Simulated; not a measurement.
**A series of single points on Os**

System: Os (P6₃/mmc, 2 atoms in the cell).
Method: DFT PBE, scalar-relativistic, plane waves, PAW, no spin polarisation.

The 5 runs differ only in the geometry, by a strain of the cell at fixed fractional positions. Against run 3, the strain is εzz = η. The structure derives from an entry of the Crystallography Open Database.

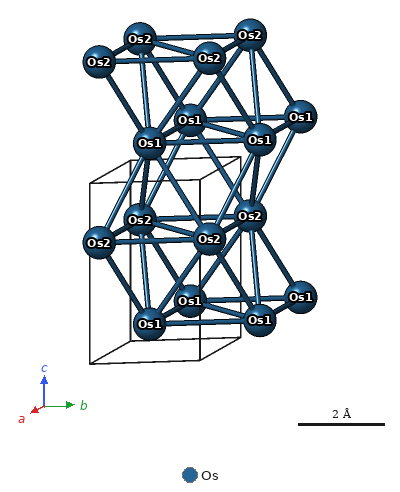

Figure 1. The structure of run 3 (ball-and-stick view of the cell of the calculation, repeated 2 × 2 × 2, seen slightly off an axis; atoms are numbered from 1 in the order of the input).

**Input of run 3**
```yaml
crystal:
  lattice:
    - [2.5973949767, 0.0, 0.0]
    - [-1.2986974884, 2.2494100335, 0.0]
    - [0.0, 0.0, 4.3197]
  atoms:
    - { symbol: Os, position: [0.3333333333, 0.6666666667, 0.25] }
    - { symbol: Os, position: [0.6666666667, 0.3333333333, 0.75] }
basis:
  ecutwfc: 420
kpoints:
  mp_grid: { grid: [21, 21, 12] }
hamiltonian:
  xc: pbe
scf:
  occupations: { method: gaussian, width: 0.15 }
output:
  forces: true
  stress: true
  eigenvalues: true
```

Lattice vectors (Å) and fractional positions of run 3:
```
   2.597395    0.000000    0.000000
  -1.298697    2.249410    0.000000
   0.000000    0.000000    4.319700
Os  0.333333  0.666667  0.250000
Os  0.666667  0.333333  0.750000
```

Run 4 differs from it as follows:
```diff
-    - [0.0, 0.0, 4.3197]
+    - [0.0, 0.0, 4.4276925]
```

**Results, with one run withheld**

| run | strain parameter η (%) | free energy per atom, from the lowest run given (meV) | pressure (GPa) |
| --- | --- | --- | --- |
| 1 | −5.0000 | 330.99 | 104.97 |
| 2 | −2.5000 | 154.98 | 83.83 |
| 3 | 0.0000 | 48.79 | 66.16 |
| 4 | 2.5000 | ? | ? |
| 5 | 5.0000 | 0.00 | 39.33 |

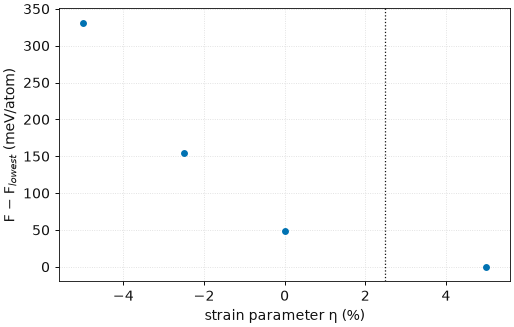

Figure 2. Free energy per atom of the runs given; the dotted line marks run 4.

Fit the runs given and predict run 4.

A quadratic polynomial in the coordinate, fitted to the 4 runs given, misses them by at most 3.34 meV per atom. With x = η + 0.6250, it reads F = 68.727 − 38.872 x + 4.7516 x² (meV per atom). At run 4 it gives −6.35 meV per atom, and the run itself gives 0.72. The fit has its minimum at η = 3.4654 %. So low a polynomial doesn't follow these energies more closely.

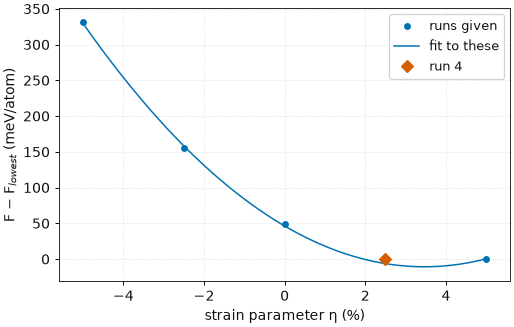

Figure 3. The fit and the withheld run.

**Output, shortened to warnings, some set-up lines, iterations and results (run 4)**
```
Basis set: ecut = 420 eV, 537 PW (Γ), exchange–correlation on 36×36×60 points (8 copies of the dense FFT grid, shifted against one another)
Symmetry: 24 space group operations
k-points: 336 of 5292
Initial density: superposition of atomic densities (neutral atoms: chi_scale 0, normalization atom), corrected by the library's trained network
[...]
SCF iter   1: F=—  HF=-22768.485826 eV  |F-HF|=—  |Δ(HF+E_count)|=         —  Δρ=8.45e-3  dr2=5.36e-3  ethr=1.77e-3  ⟨swp⟩=4.9  Hψ=26736  notcnv=0
SCF iter   2: F=—  HF=-22768.488324 eV  |F-HF|=—  |Δ(HF+E_count)|=   2.50e-3  Δρ=4.96e-3  dr2=1.83e-3  ethr=1.67e-5  ⟨swp⟩=2.1  Hψ=10981  notcnv=0
SCF iter   3: F=—  HF=-22768.489586 eV  |F-HF|=—  |Δ(HF+E_count)|=   1.26e-3  Δρ=2.31e-4  dr2=8.85e-6  ethr=5.72e-6  ⟨swp⟩=2.0  Hψ=9285  notcnv=0
SCF iter   4: F=—  HF=-22768.489598 eV  |F-HF|=—  |Δ(HF+E_count)|=   1.15e-5  Δρ=6.18e-5  dr2=2.58e-7  ethr=2.77e-8  ⟨swp⟩=2.5  Hψ=11375  notcnv=0
SCF iter   5: F=-22768.489598 eV  HF=-22768.489598 eV  |F-HF|=7.28e-11  |Δ(HF+E_count)|=   2.06e-7  Δρ=5.71e-6  dr2=3.71e-9  ethr=8.08e-10  ⟨swp⟩=2.3  Hψ=10324  notcnv=0
SCF iter   6: F=-22768.489598 eV  HF=-22768.489598 eV  |F-HF|=8.37e-11  |Δ(HF+E_count)|=  8.62e-10  Δρ=1.23e-6  dr2=2.06e-10  ethr=1.16e-11  ⟨swp⟩=1.8  Hψ=20888  notcnv=0
SCF 1 converged in 6 iterations: F = -22768.489598 eV  dr2 = 2.06e-10
SCF converged after 6 iterations
Free energy (F): -22768.489598 eV
Harris-Foulkes:  -22768.489598 eV  (|F-HF|=8.37e-11)
Internal energy: -22768.475993 eV  (E = F + TS)
E sigma→0 (E₀):  -22768.482796 eV
Entropy (-TS):   -0.013604 eV (-6.802 meV/atom)
Fermi energy:    28.568595 eV
--- Per-component energies (eV) ---
  E_band       = -56.694722
  E_kinetic    = 1133.732480
  E_local      = -1412.970405  (includes V_loc(G=0)·N_el)
  E_nonlocal   = -1.860669
  E_hartree    = 609.144014
  E_xc         = -537.050470
  E_vxc        = -573.035125  (∫ρ·V_xc dr)
  E_paw        = -18025.071764  (= ΣΔE_a)
  E_vpaw       = -420.848254  (= ΣTr[D̂ρ^β])
  E_aug_tail   = -0.000133  (compensation charges beyond the density's cutoff)
  E_ewald      = -4534.399046
  E_smearing   = -0.013604  (= −TS)
  E_closure    = 0.000000  (closes the sum)
  Σ components = -22768.489598   (vs F -22768.489598, Δ=0.00e0)
--- Forces (eV/Å), atoms counted from 1 ---
  atom   1  Os    -0.00000000    -0.00000000     0.00000000
  atom   2  Os     0.00000000     0.00000000     0.00000000
  max |Σ_I F_I| component: 1.85e-17 eV/Å
--- Stress (GPa, compression-positive) ---
       71.409349       0.000000       0.000000
       -0.000000      71.409349       0.000000
        0.000000       0.000000      11.572184
  P = ⅓ Tr σ = 51.4636 GPa (514.636 kbar)
```

Notes: Spin–orbit coupling is left out, which matters for Os.

Timing: 5 timed runs behind this (PBE single point; inputs of 2 atoms) took 12 s of wall time each, on one thread (processor not recorded). The program was a development build.
